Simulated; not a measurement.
# A low-energy model for CuCl (R3m): bands, U and J

Aim: U, U′ and J for the Cu d shell of CuCl (R3m).

Calculated with an electronic-structure code; non-magnetic LDA, then constrained RPA, plane waves, PAW.

## Step 1: The structure

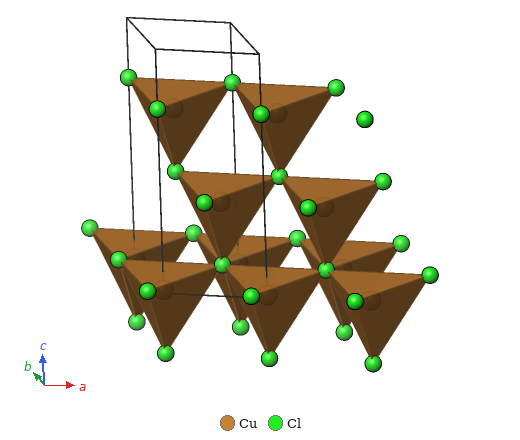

Start, viewed slightly off an axis; copper orange, chlorine green. 2×1×1 cells are drawn. This picture shows the conventional cell, with its axes. Bonds to atoms that aren't drawn are left out. Some periodic images of atoms are drawn too.

Structure file:

```cif
data_structure
_symmetry_space_group_name_H-M 'R3m:H'
_symmetry_Int_Tables_number 160
_cell_length_a 3.8343
_cell_length_b 3.8343
_cell_length_c 9.2057
_cell_angle_alpha 90.000
_cell_angle_beta 90.000
_cell_angle_gamma 120.000
_cell_volume 117.21
loop_
_atom_site_label
_atom_site_type_symbol
_atom_site_symmetry_multiplicity
_atom_site_Wyckoff_symbol
_atom_site_fract_x
_atom_site_fract_y
_atom_site_fract_z
_atom_site_occupancy
Cu1 Cu 3 a 0.33333 0.66667 0.67937 1
Cl1 Cl 3 a 0.33333 0.66667 0.42096 1
```

The cell and positions are those that the Materials Project relaxed with its own functionals (PBE, PBE+U or r2SCAN), kept fixed. This is not the form that CuCl usually takes at ambient conditions. The program's search for lower electronic states was switched off, so nothing shows that the state found is the lowest. The default PAW set here is soft_2. Its files were made with PBE.

## Step 2: LDA bands and orbital weights

This step: DFT, LDA, plane waves, PAW.

input.yaml reads:

```yaml
crystal:
  lattice:
    - [-2.67431537, -2.67431537, -0.11312319]
    - [-2.59987936, 0.11139289, -2.74680563]
    - [0.11139289, -2.59987936, -2.74680563]
  atoms:
    - { symbol: Cu, position: [0.987294, 0.987294, 0.987294] }
    - { symbol: Cl, position: [0.245706, 0.245706, 0.245706] }
kpoints:
  mp_grid: { grid: [8, 8, 8] }
  band_path:
    path:
      - [[0.0, 0.0, 0.0], [0.5, 0.5, 0.5], [0.74659029, 0.25340971, 0.5]]
      - [[0.5, -0.25340971, 0.25340971], [0.5, 0.0, 0.0], [0.0, 0.0, 0.0], [0.37670485, -0.37670485, 0.0]]
      - [[0.62329515, 0.0, 0.37670485], [0.5, 0.0, 0.5], [0.0, 0.0, 0.0]]
    npoints: 10
hamiltonian:
  xc: lda
scf:
  occupations: { method: gaussian, width: 0.08 }
  n_extra_bands: 19
  max_iter: 150
  lower_state_search: "off"
output:
  eigenvalues: true
  fatbands: true
  write_density: true
  write_potential: true
  elf: true
  volumetric_format: npy
```

The run is started by

```bash
$ dft run input.yaml --threads 4 --pin off --max-ram 9216MiB --backend cpu --events-out ev --progress --plain --runs-dir out
```

Numbers of over 12 decimals in the logs are rounded to 6 here.

Output:

```text
scf.n_extra_bands = 19 over 13 filled bands (N_el = 26.0): the run solves 32 bands
Engine: dft, x86_64-unknown-linux-gnu
Pseudopotentials: kind: paw
Pseudopotential: Cu, paw, valence charge 19, recommended cutoff 420 eV (normal), Cu.paw
Pseudopotential: Cl, paw, valence charge 7, recommended cutoff 420 eV (normal), Cl.paw
Functional definition: SPW92
  exchange = slater_x
  correlation = pw_c
Crystal: 2 atoms, lattice volume = 39.070 Å³
Basis set: ecut = 420 eV, 749 PW (Γ)
Bands: 32, of which v1, the nominal top of the filled ones, is band 13 counted from 1 (12 counted from 0)
Symmetry: 6 space group operations
Space group: R3m (ITA 160), of the structure as read, at distance tolerance 3.4e-5 Å
k-points: 65 of 512 (time reversal used)
Non-local potential: Cu, projectors of the file, l = 0: 3, l = 1: 2, l = 2: 3, l = 3: 1
Non-local potential: Cl, projectors of the file, l = 0: 2, l = 1: 2, l = 2: 2
PAW form: soft (Blöchl's): semilocal exchange-correlation on the pseudo side does not see the compensation charge
PAW frozen core: Cu, regenerated for the run's functional, and the local potential with it (the file was generated under x = pbe(κ = 0.804, μ = 0.219515), c = pbe(β = 0.066725))
PAW frozen core: Cl, regenerated for the run's functional, and the local potential with it (the file was generated under x = pbe(κ = 0.804, μ = 0.219515), c = pbe(β = 0.066725))
PAW one-centre angular grid: Cu, 590 points (default); XC on 64 Gauss nodes
PAW one-centre angular grid: Cl, 110 points (default); XC on 64 Gauss nodes
Initial density: superposition of atomic densities (neutral atoms: chi_scale 0, normalization atom), corrected by the library's trained network
Initial wavefunctions: pseudopotential atomic-orbital guess
Functional: x = slater, c = lda
SCF iter   1: F=—  HF=-7600.504734 eV  |F-HF|=—  |Δ(HF+E_count)|=         —  Δρ=1.60e-2  dr2=5.54e-2  ethr=1.77e-3  ⟨swp⟩=5.1  Hψ=9748  notcnv=0  defer=535
preconditioner: auto → none  [insulator: Δε(μ)=0.238 eV  Ē_g=21.630 eV  σ=0.080 eV  W_gap=0.96  n_scr=14 (ndim 8)  ℏωp=25.2 eV  f_vac=0.139  D(μ)=0.01/eV (n_scr^D=0)  ε∞_Penn≈2.4]
SCF iter   2: F=—  HF=-7600.505247 eV  |F-HF|=—  |Δ(HF+E_count)|=   5.14e-4  Δρ=1.47e-2  dr2=5.44e-2  ethr=2.13e-4  ⟨swp⟩=3.0  Hψ=3785  notcnv=0  defer=895
SCF iter   3: F=—  HF=-7600.489930 eV  |F-HF|=—  |Δ(HF+E_count)|=   1.53e-2  Δρ=4.44e-3  dr2=3.55e-3  ethr=2.09e-4  ⟨swp⟩=2.1  Hψ=1888  notcnv=0  defer=895
SCF iter   4: F=—  HF=-7600.489280 eV  |F-HF|=—  |Δ(HF+E_count)|=   6.49e-4  Δρ=1.25e-3  dr2=2.48e-4  ethr=1.37e-5  ⟨swp⟩=1.0  Hψ=2600  notcnv=0  defer=867
SCF iter   5: F=—  HF=-7600.489233 eV  |F-HF|=—  |Δ(HF+E_count)|=   4.70e-5  Δρ=1.19e-4  dr2=3.05e-6  ethr=9.53e-7  ⟨swp⟩=1.0  Hψ=1185  notcnv=0  defer=867
SCF iter   6: F=—  HF=-7600.489225 eV  |F-HF|=—  |Δ(HF+E_count)|=   8.75e-6  Δρ=9.65e-6  dr2=2.54e-8  ethr=3.85e-10  ⟨swp⟩=7.3  Hψ=11181  notcnv=0
SCF iter   7: F=-7600.489225 eV  HF=-7600.489225 eV  |F-HF|=2.50e-10  |Δ(HF+E_count)|=   7.36e-9  Δρ=2.64e-6  dr2=1.26e-9  ethr=9.78e-11  ⟨swp⟩=1.0  Hψ=4176  notcnv=0
SCF 1 converged in 7 iterations: F = -7600.489225 eV  dr2 = 1.26e-9
  greatest PAW one-centre occupation: 1.000 electrons in one spin orbital (limit 2), on the Cu atom at site 0 (counted from 0), in its partial waves of l = 1
NSCF: frozen V_eff on 73 k-points
SCF converged after 7 iterations
Free energy (F): -7600.489225 eV
Harris-Foulkes:  -7600.489225 eV  (|F-HF|=2.50e-10)
Internal energy: -7600.489224 eV  (E = F + TS)
E sigma→0 (E₀):  -7600.489224 eV
Entropy (-TS):   -0.000000 eV (-0.000 meV/atom)
Fermi energy:    7.361047 eV
--- Per-component energies (eV) ---
  E_band       = -522.202596
  E_kinetic    = 461.843825
  E_local      = -5846.803494  (includes V_loc(G=0)·N_el)
  E_nonlocal   = 441.152381
  E_hartree    = 2565.803283
  E_xc         = -192.088360
  E_vxc        = -233.208912  (∫ρ·V_xc dr)
  E_paw        = -2232.901517  (= ΣΔE_a)
  E_vpaw       = -476.792037  (= ΣTr[D̂ρ^β])
  E_aug_tail   = 0.000301  (compensation charges beyond the density's cutoff)
  E_ewald      = -2798.135796
  E_core_change = 0.640152  (= ΣΔE_core)
  E_smearing   = -0.000000  (= −TS)
  E_closure    = -0.000000  (closes the sum)
  Σ components = -7600.489225   (vs F -7600.489225, Δ=0.00e0)
--- Band table (eV; the first three rows and the last of 65) ---
  k-point 0: bands = [... 9 lower, 5.5311, 7.0267, 7.1547, 7.1547, 7.5569, 13.6241, 13.6241, 13.9424, ... 15 higher]
  k-point 1: bands = [... 9 lower, 5.5236, 6.7028, 6.9894, 7.0568, 8.2624, 13.3280, 13.8613, 14.0860, ... 15 higher]
  k-point 2: bands = [... 9 lower, 5.5310, 6.1952, 6.8194, 6.8316, 9.2623, 13.0459, 14.2751, 14.2976, ... 15 higher]
  k-point 64: bands = [... 9 lower, 5.6192, 5.7326, 6.6118, 6.6118, 9.7608, 13.9074, 13.9824, 13.9824, ... 15 higher]
```

Elapsed: 3.5 s, on 4 threads of Intel Xeon Platinum 8488C (Sapphire Rapids), shared host; peak memory 0.45 GiB; 13 s of CPU time.

Reading the cycles: dr2 is the Hartree energy of the density residual (eV), the measure of convergence; HF is the Harris–Foulkes estimate of the energy, which meets the free energy F at convergence.

This step gave:

| Property | Result |
| --- | --- |
| filled bands | 13 |
| gap | 0.4022 eV |
| valence top at | Γ |
| conduction bottom at | Γ |
| least direct gap | 0.4022 eV |

The gap is direct, at Γ.

Electronic bands along the path, in eV, zero at the Fermi level:

| point | band 10 | band 11 | band 12 | band 13 | band 14 | band 15 | band 16 | band 17 |
| --- | --- | --- | --- | --- | --- | --- | --- | --- |
| Γ | -1.83 | -0.33 | -0.21 | -0.21 | 0.20 | 6.26 | 6.26 | 6.58 |
| T | -1.74 | -1.63 | -0.75 | -0.75 | 2.40 | 6.55 | 6.62 | 6.62 |
| H2 | -1.93 | -1.65 | -1.44 | -1.09 | 4.69 | 5.00 | 7.01 | 7.48 |
| jump to H0 | -1.93 | -1.65 | -1.44 | -1.09 | 4.69 | 5.00 | 7.01 | 7.48 |
| L | -1.76 | -1.70 | -0.92 | -0.81 | 2.60 | 6.47 | 6.79 | 6.96 |
| Γ | -1.83 | -0.33 | -0.21 | -0.21 | 0.20 | 6.26 | 6.26 | 6.58 |
| S0 | -1.76 | -1.69 | -1.35 | -1.19 | 3.96 | 4.75 | 7.73 | 8.91 |
| jump to S2 | -1.76 | -1.69 | -1.35 | -1.19 | 3.96 | 4.75 | 7.73 | 8.91 |
| F | -1.71 | -1.64 | -1.43 | -1.41 | 3.04 | 4.16 | 8.40 | 10.67 |
| Γ | -1.83 | -0.33 | -0.21 | -0.21 | 0.20 | 6.26 | 6.26 | 6.58 |

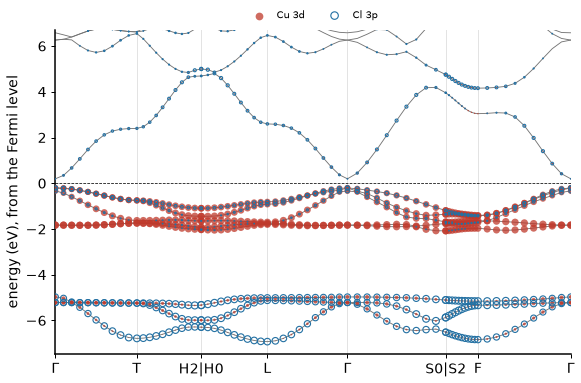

Electronic bands along the path; dots are coloured as in the legend, and their area grows with the weight.

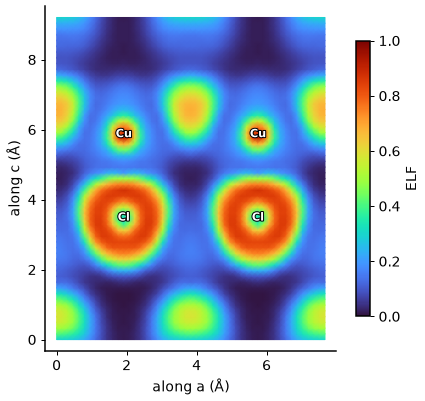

ELF in the ac plane of the conventional cell at fractional y = 0.000, with atoms of Cu and Cl within 0.2 Å of it. It is the smooth field of the valence electrons, not physical close to the nuclei. The map starts off the cell's origin, so that atoms lie inside it.

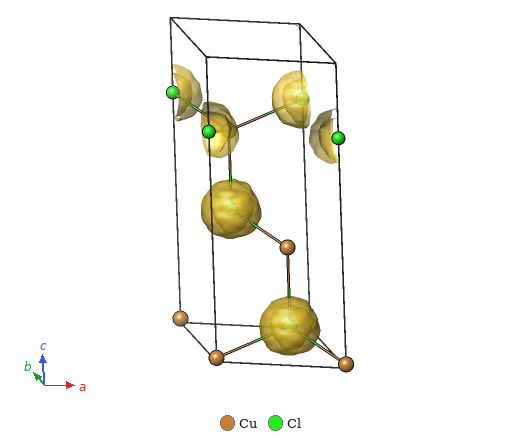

Surface of ELF = 0.83. Bonds to atoms that aren't drawn are left out.

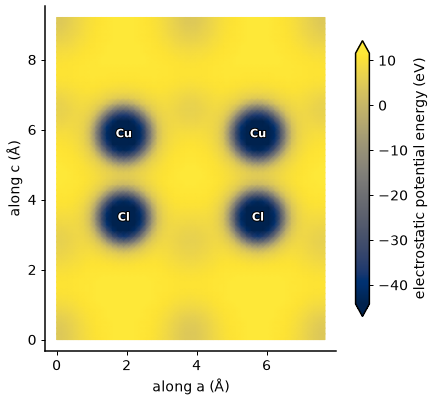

Electrostatic potential energy in the ac plane of the conventional cell at fractional y = 0.000, with atoms of Cu and Cl within 0.2 Å of it. With pseudopotentials it is smooth inside the atoms' cores, unlike the true potential. The map starts off the cell's origin, so that atoms lie inside it.

## Step 3: Constrained RPA: Cu d, bands v5 to v1, 6×6×6 mesh, medium accuracy

Constrained RPA screens the interaction with every transition except those inside the target bands, which a later many-body model would treat itself.

This step: constrained RPA on LDA, plane waves, PAW.

input.yaml, the sections that differ from step 2:

```yaml
kpoints:
  mp_grid: { grid: [8, 8, 8] }
output:
  crpa:
    kmesh: [6, 6, 6]
    target_bands: [v5, v1]
    projections: [{ species: Cu, l: d, shell: 3 }]
  local_orbitals:
    kmesh: [6, 6, 6]
    orbitals: [{ species: Cu, l: d, shell: 3 }]
    window: { bands: [v5, v1] }
    seedname: lo
# crystal, hamiltonian, scf: as in step 2
```

Output:

```text
[...]
Crystal: 2 atoms, lattice volume = 39.070 Å³
Basis set: ecut = 420 eV, 749 PW (Γ)
Bands: 32, of which v1, the nominal top of the filled ones, is band 13 counted from 1 (12 counted from 0)
Symmetry: 6 space group operations
[...]
k-points: 65 of 512 (time reversal used)
[...]
SCF iter   1: F=—  HF=-7600.504735 eV  |F-HF|=—  |Δ(HF+E_count)|=         —  Δρ=1.60e-2  dr2=5.54e-2  ethr=1.77e-3  ⟨swp⟩=5.1  Hψ=9748  notcnv=0  defer=535
[...]
SCF iter   6: F=-7600.489225 eV  HF=-7600.489225 eV  |F-HF|=1.20e-8  |Δ(HF+E_count)|=   1.35e-7  Δρ=9.65e-6  dr2=2.54e-8  ethr=3.85e-10  ⟨swp⟩=7.4  Hψ=11160  notcnv=0
SCF 1 converged in 6 iterations: F = -7600.489225 eV  dr2 = 2.54e-8
[...]
NSCF: frozen V_eff on 34 k-points
[...]
cRPA screening: q 1/216
cRPA screening: q 2/216
cRPA screening: q 8/216 (q-point 3)
cRPA screening: q 14/216 (q-point 4)
cRPA screening: q 17/216 (q-point 8)
cRPA screening: q 23/216 (q-point 9)
cRPA screening: q 35/216 (q-point 10)
cRPA screening: q 47/216 (q-point 11)
cRPA screening: q 59/216 (q-point 12)
cRPA screening: q 65/216 (q-point 15)
cRPA screening: q 71/216 (q-point 16)
cRPA screening: q 83/216 (q-point 17)
cRPA screening: q 89/216 (q-point 22)
cRPA screening: q 92/216 (q-point 44)
cRPA screening: q 94/216 (q-point 45)
cRPA screening: q 100/216 (q-point 46)
cRPA screening: q 106/216 (q-point 47)
cRPA screening: q 112/216 (q-point 48)
cRPA screening: q 118/216 (q-point 51)
cRPA screening: q 124/216 (q-point 52)
cRPA screening: q 136/216 (q-point 53)
cRPA screening: q 148/216 (q-point 54)
cRPA screening: q 160/216 (q-point 58)
cRPA screening: q 166/216 (q-point 59)
cRPA screening: q 178/216 (q-point 60)
cRPA screening: q 184/216 (q-point 65)
cRPA screening: q 190/216 (q-point 87)
cRPA screening: q 192/216 (q-point 88)
cRPA screening: q 198/216 (q-point 89)
cRPA screening: q 204/216 (q-point 94)
cRPA screening: q 210/216 (q-point 95)
cRPA screening: q 216/216 (q-point 130)
SCF converged after 6 iterations
Free energy (F): -7600.489225 eV
[...]
Internal energy: -7600.489224 eV  (E = F + TS)
E sigma→0 (E₀):  -7600.489224 eV
Entropy (-TS):   -0.000000 eV (-0.000 meV/atom)
Fermi energy:    7.360981 eV
[...]
--- Band table (eV; the first three rows and the last of 65) ---
  k-point 0: bands = [... 9 lower, 5.5310, 7.0266, 7.1546, 7.1546, 7.5569, 13.6240, 13.6240, 13.9423, ... 15 higher]
  k-point 1: bands = [... 9 lower, 5.5235, 6.7027, 6.9893, 7.0567, 8.2623, 13.3279, 13.8613, 14.0859, ... 15 higher]
  k-point 2: bands = [... 9 lower, 5.5309, 6.1951, 6.8193, 6.8316, 9.2623, 13.0459, 14.2750, 14.2976, ... 15 higher]
  k-point 64: bands = [... 9 lower, 5.6191, 5.7325, 6.6117, 6.6117, 9.7607, 13.9074, 13.9824, 13.9824, ... 15 higher]
--- cRPA (band scheme, projected local orbitals): target bands 9..13 (1-based), 5 Wannier function(s), 6×6×6 mesh, 26 bands' worth read of 31 solved, ecut_chi 136.0 eV, v(q+G=0) probe_charge, pair densities all_electron ---
  bands read: the sum over 26 bands ends inside a degenerate multiplet in 2 slots, whose members it reads at an even weight; the widest, k=43: bands 26 to 27 (counted from 1) at 1/2 each
  χ-basis size per q: N_G = 135..150
  window electrons = 10.0000, filled by tetrahedron_uncorrected; constrained ε̄⁻¹(q = 0, 0) head = 0.095211; min gauge Gram eig = 0.6783
  Kanamori averages over each shell's own Wannier functions (sites counted from 0, functions from 1):
    Site 0, 3D, 5 of 5 d orbitals (Wannier functions 1, 2, 3, 4, 5; wannier90's mr 1, 2, 3, 4, 5):
      screened: U = 5.6701 eV, U' = 4.3948 eV, J = 0.6483 eV
      screened d-shell averages: U_bar = F0 = 4.6499 eV, J_bar = 0.9033 eV
      screened, to within: U = 4.8e-3 eV, U' = 4.8e-3 eV, J = 8.3e-4 eV
      screened d-shell averages, to within: U_bar = 3.5e-3 eV, J_bar = 1.2e-3 eV
      bare: V = 23.7670 eV, V' = 22.1743 eV, J = 0.8037 eV
      bare d-shell averages: V_bar = F0 = 22.4928 eV, J_bar = 1.1222 eV
  Hermiticity witness max|P − P†| over intra, direct and exchange elements: 1.07e-14 eV (screened), 7.11e-15 eV (bare)
  Reality witness max|Im| over intra, direct and exchange elements: 6.94e-10 eV (screened), 2.32e-12 eV (bare)
```

Elapsed: 10 min, on 4 threads; peak memory 0.61 GiB; 35 min of CPU time.

This step gave:

| Item | Value |
| --- | --- |
| U | 5.670 eV |
| U prime (inter-orbital) | 4.395 eV |
| J | 0.6483 eV |
| bare V | 23.77 eV |
| bare J | 0.8037 eV |
| stated bound on U | 0.004747 eV |
| U over bare V | 0.2386 |
| electrons in the window | 10 |
| head of the constrained inverse dielectric matrix | 0.09521 |
| least eigenvalue of the projection's overlap | 0.6783 |
| target functions | 5 |
| bands in the sums | 26 |
| r.m.s. miss of the model bands | 0.007938 eV |
| width of the target bands | 1.875 eV |
| weight of the projected orbitals in the window | 0.8940 |

On the Cu d shell, screening brings the on-site interaction from 23.8 eV down to U = 5.67 eV.

Kanamori averages over each shell's functions. Crpa shells, by row:

| site | element | shell | orbitals | U (eV) | U' (eV) | J (eV) | bare V (eV) | bare V' (eV) | bare J (eV) | bound on U (eV) |
| --- | --- | --- | --- | --- | --- | --- | --- | --- | --- | --- |
| 1 | Cu | 3D | 5 | 5.67 | 4.395 | 0.6483 | 23.77 | 22.17 | 0.8037 | 0.004747 |

Density-density elements U_iijj, eV. U matrix, by row:

| orbital | Cu1 dz2 | Cu1 dxz | Cu1 dyz | Cu1 dx2-y2 | Cu1 dxy |
| --- | --- | --- | --- | --- | --- |
| Cu1 dz2 | 6.029 | 4.692 | 4.692 | 4.37 | 4.176 |
| Cu1 dxz | 4.692 | 5.435 | 4.157 | 4.346 | 4.155 |
| Cu1 dyz | 4.692 | 4.157 | 5.435 | 4.346 | 4.155 |
| Cu1 dx2-y2 | 4.37 | 4.346 | 4.346 | 6.02 | 4.858 |
| Cu1 dxy | 4.176 | 4.155 | 4.155 | 4.858 | 5.432 |

Exchange elements U_ijji, eV. J matrix, by row:

| orbital | Cu1 dz2 | Cu1 dxz | Cu1 dyz | Cu1 dx2-y2 | Cu1 dxy |
| --- | --- | --- | --- | --- | --- |
| Cu1 dz2 | - | 0.519 | 0.519 | 0.827 | 0.786 |
| Cu1 dxz | 0.519 | - | 0.67 | 0.697 | 0.67 |
| Cu1 dyz | 0.519 | 0.67 | - | 0.697 | 0.67 |
| Cu1 dx2-y2 | 0.827 | 0.697 | 0.697 | - | 0.429 |
| Cu1 dxy | 0.786 | 0.67 | 0.67 | 0.429 | - |

Projected local orbitals of the target window. The electronic bands at the labelled points (eV, zero at the Fermi level; # counts the bands kept):

| point | #2 | #3 | #4 | #5 |
| --- | --- | --- | --- | --- |
| Γ | -1.83 | -0.33 | -0.21 | -0.21 |
| T | -1.74 | -1.63 | -0.75 | -0.75 |
| H2 | -1.93 | -1.65 | -1.44 | -1.08 |
| jump to H0 | -1.93 | -1.65 | -1.44 | -1.08 |
| L | -1.76 | -1.70 | -0.92 | -0.81 |
| Γ | -1.83 | -0.33 | -0.21 | -0.21 |
| S0 | -1.76 | -1.69 | -1.35 | -1.20 |
| jump to S2 | -1.76 | -1.69 | -1.35 | -1.20 |
| F | -1.71 | -1.64 | -1.43 | -1.41 |
| Γ | -1.83 | -0.33 | -0.21 | -0.21 |

The same for Kohn-Sham, solved directly:

| point | #2 | #3 | #4 | #5 |
| --- | --- | --- | --- | --- |
| Γ | -1.83 | -0.33 | -0.21 | -0.21 |
| T | -1.74 | -1.63 | -0.75 | -0.75 |
| H2 | -1.93 | -1.65 | -1.44 | -1.09 |
| H0 | -1.93 | -1.65 | -1.44 | -1.09 |
| L | -1.76 | -1.70 | -0.92 | -0.81 |
| Γ | -1.83 | -0.33 | -0.21 | -0.21 |
| S0 | -1.76 | -1.69 | -1.35 | -1.19 |
| S2 | -1.76 | -1.69 | -1.35 | -1.19 |
| F | -1.71 | -1.64 | -1.43 | -1.41 |
| Γ | -1.83 | -0.33 | -0.21 | -0.21 |

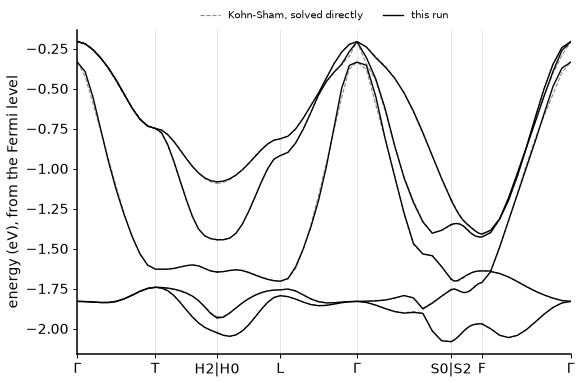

Electronic bands along the path; dashed: Kohn-Sham, solved directly.

Onsite levels, by row:

| orbital | level less Fermi level (eV) |
| --- | --- |
| Cu1 dz2 | -1.647 |
| Cu1 dxz | -1.303 |
| Cu1 dyz | -1.303 |
| Cu1 dx2-y2 | -1.645 |
| Cu1 dxy | -1.303 |

Largest distinct elements between sites. Hoppings, by row:

| from | to | cell | distance (Å) | t (eV) |
| --- | --- | --- | --- | --- |
| Cu1 dxy | Cu1 dxy | -1 0 1 | 3.834 | 0.1133 |
| Cu1 dyz | Cu1 dyz | 0 -1 1 | 3.834 | 0.1082 |
| Cu1 dyz | Cu1 dyz | 1 0 -1 | 3.834 | 0.1066 |
| Cu1 dxz | Cu1 dxz | 0 0 -1 | 3.784 | 0.0961 |
| Cu1 dxz | Cu1 dxz | -1 0 0 | 3.784 | 0.0947 |
| Cu1 dxy | Cu1 dxy | 0 0 -1 | 3.784 | 0.0915 |
| Cu1 dyz | Cu1 dx2-y2 | 0 1 0 | 3.784 | 0.0901 |
| Cu1 dyz | Cu1 dxz | 0 -1 1 | 3.834 | -0.0842 |
| Cu1 dx2-y2 | Cu1 dxz | -1 1 0 | 3.834 | -0.0832 |
| Cu1 dz2 | Cu1 dyz | -1 0 0 | 3.784 | -0.0792 |
| Cu1 dyz | Cu1 dx2-y2 | -1 0 1 | 3.834 | -0.0784 |
| Cu1 dxz | Cu1 dxy | -1 1 0 | 3.834 | -0.0725 |

[end of part 1 of 2]

[Paths, hosts, dates, memory and timing lines, banners, echoed tables and standing remarks are left out of the program output.]

[Logs are printed without paths, hosts, clocks, repeated set-up lines and the standing remarks that a program may print on its own settings, such as how far it seeks lower states.]

[Runs of the session that timed out or met a known fault of the program may be left out.]

[Hosts, paths, dates, database ids (printed as entryN), source tags and the programs' standing remarks are cut or masked in the printed files.]
